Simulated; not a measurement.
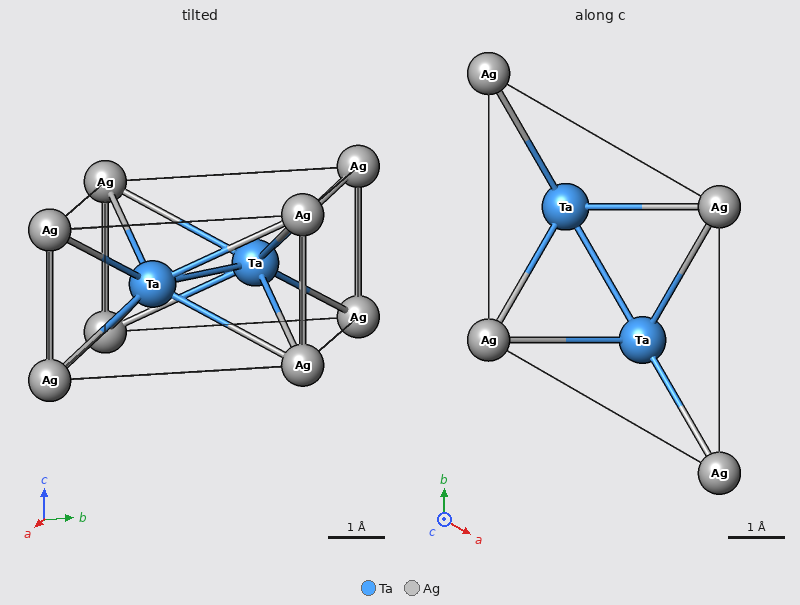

The image is a ball-and-stick drawing of a crystal, viewed slightly off an axis and along the c axis. Lines trace the edges of the conventional unit cell. Cell: a = 4.80 Å, b = 4.80 Å, c = 2.76 Å, α = 90.00°, β = 90.00°, γ = 120.00°.

It derives from a structure type filled with these elements by a generator (whether the compound takes this form wasn't checked). Earlier steps of the study may have refined or changed the cell and positions. It was run through an electronic-structure code as a DFT input.

### Give a description of the structure.

Chemical formula Ta$_{2}$Ag. It belongs to space group P6/mmm (No. 191) and has a primitive hexagonal lattice. This arrangement goes by the name AlB₂ type. Cell content 2 Ta, 1 Ag; Z = 1. The Ta atoms are each bonded to six Ag and five Ta (about 3.1 Å to Ag, 2.8 Å to Ta). The neighbours of Ag are twelve Ta and two Ag (about 3.1 Å to Ta, 2.8 Å to Ag). The bonds build a three-dimensional framework.

Level of theory and settings: DFT PBE, scalar-relativistic, plane waves, PAW, a plane-wave cutoff of 420 eV, a 12×12×16 sampling of the Brillouin zone, Gaussian smearing of 0.1 eV, no spin polarisation.

### How large a gap does the method give, if there is one?

A metal: bands cross the Fermi level.

### What does a Bader analysis give?

Ta +0.23 e; Ag -0.47 e.

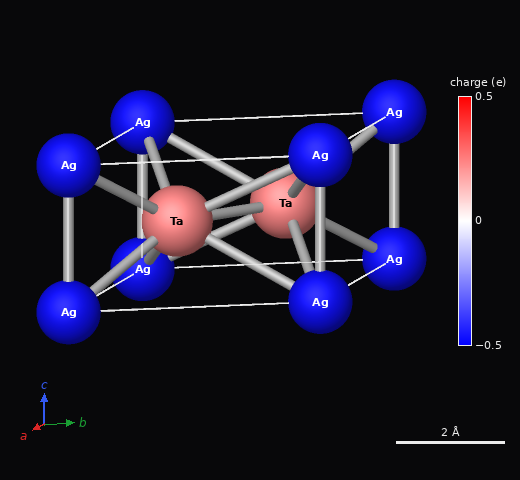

The atoms coloured by those charges. The run's cell of 3 atoms is drawn.

### Has the structure come to rest?

Yes. All forces vanish to within 0.01 eV/Å. The pressure is 0.0 GPa, close to zero.

Cost: the PBE single point behind this (3 atoms in its input) needed 54 s of wall time on one thread of Arm Neoverse V1, with a peak memory of 0.56 GiB. Command: `dft run input.yaml --threads 1 --pin off --max-ram 2560MiB --backend cpu --events-out ev --progress --plain --runs-dir out`. The host was shared with other jobs. The program was a development build.
